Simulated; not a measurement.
# Run report: CH$_{6}$AlSi (charge +1), single-point calculation

System: CH$_{6}$AlSi, charge +1.
Method: RHF-CCSD(T), frozen core/def2-TZVPP.

The geometry is a minimum found at another level. The geometry comes from this level: PBE0-D4/def2-TZVP.

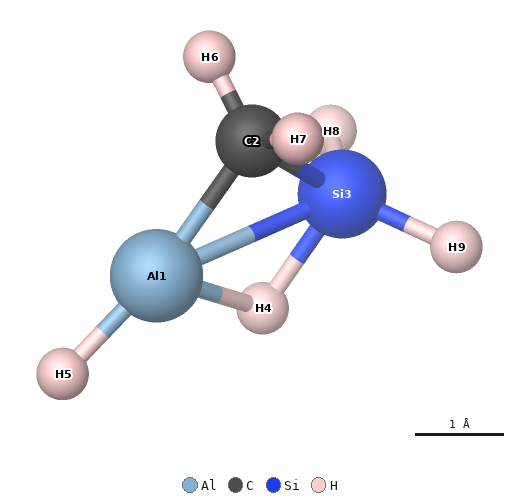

Figure 1. The structure (ball-and-stick view, seen at a tilt; atoms are numbered from 1 in the order of the input). Sticks mark near contacts.

## Input file
```yaml
crystal:
  periodic: [false, false, false]
  atoms:
    - {symbol: Al, position_ang: [-0.403079, 0.959033, -1.107272]}
    - {symbol: C, position_ang: [1.016886, 0.356911, 0.026207]}
    - {symbol: Si, position_ang: [-0.235729, -0.835785, 0.744564]}
    - {symbol: H, position_ang: [-1.445290, -0.337962, -0.203057]}
    - {symbol: H, position_ang: [-1.305659, 1.669119, -2.155924]}
    - {symbol: H, position_ang: [1.858754, -0.118329, -0.482322]}
    - {symbol: H, position_ang: [1.400182, 1.095175, 0.734244]}
    - {symbol: H, position_ang: [-0.119769, -2.253250, 0.357081]}
    - {symbol: H, position_ang: [-0.766287, -0.534913, 2.086489]}
basis:
  gaussian: {orbitals: def2-TZVPP}
total_charge: 1
correlation: {method: ccsd_t}
```

Launched with:
```bash
dft run in.yaml --threads 2 --pin off --events-out ev --progress --plain --max-ram 4352MiB
```

## Log
```
Functional definition: HF
  name "HF"
  cite "Fock, Z. Phys. 61, 126 (1930) doi:10.1007/BF01340294"
  parent pbe
  exchange = exact_x
  correlation = 0
1138 factors; integrals over basis functions are off by at most 8.3e-4 eV
mean field evaluation 1: about -15558.6977 eV, gradient 4.5e1 eV
mean field evaluation 2: about -15558.8695 eV, gradient 4.5e1 eV
mean field evaluation 4: about -15564.2924 eV, gradient 3.2e0 eV
mean field evaluation 8: about -15564.3504 eV, gradient 1.0e-1 eV
mean field evaluation 16: about -15562.6331 eV, gradient 2.4e1 eV
mean field -15564.35046347 eV, -571.9793296368 hartree, gradient 1.2e-6 eV, S^2 0.000000; 0 other end points of the search recorded, 0 dependent functions left out
11 core orbitals not correlated: weight in the atoms' cores, before any rotation towards them, 1.000 or more for the frozen orbitals, at most 0.000 for the correlated occupied ones
reference -15564.35046347 eV, -571.9793296368 hartree; 8, 8 occupied and 180, 180 virtual orbitals, 1138 factors
second order -9.88150161 eV of doubles, -0.00000000 eV of singles
cycle   1  -10.68045856 eV  change   -8.0e-1 eV  update   7.5e-2
cycle   2  -11.04150340 eV  change   -3.6e-1 eV  update   2.5e-2
cycle   3  -11.07774005 eV  change   -3.6e-2 eV  update   8.4e-3
cycle   4  -11.07411015 eV  change    3.6e-3 eV  update   2.7e-3
cycle   5  -11.07365059 eV  change    4.6e-4 eV  update   8.9e-4
cycle   6  -11.07351207 eV  change    1.4e-4 eV  update   2.9e-4
cycle   7  -11.07349879 eV  change    1.3e-5 eV  update   8.7e-5
cycle   8  -11.07352643 eV  change   -2.8e-5 eV  update   3.3e-5
cycle   9  -11.07352678 eV  change   -3.5e-7 eV  update   1.1e-5
perturbative correction -0.40138687 eV, -0.0147506955 hartree
Total energy: -15575.82537712 eV, -572.4010249357 hartree
```

## Results in brief

- outcome: converged
- total energy: −15575.8254 eV
- mean-field energy: −15564.3505 eV
- CCSD correlation: −11.0735 eV
- (T) correction: −0.4014 eV
- T1 diagnostic: 0.011
- SCF solution under orbital rotations: stable
- hardware: 2 threads of Arm Neoverse V1, 95 GiB of memory available, shared host
- wall time: 37 s (CPU time 72 s)
- peak memory: 2.1 GiB
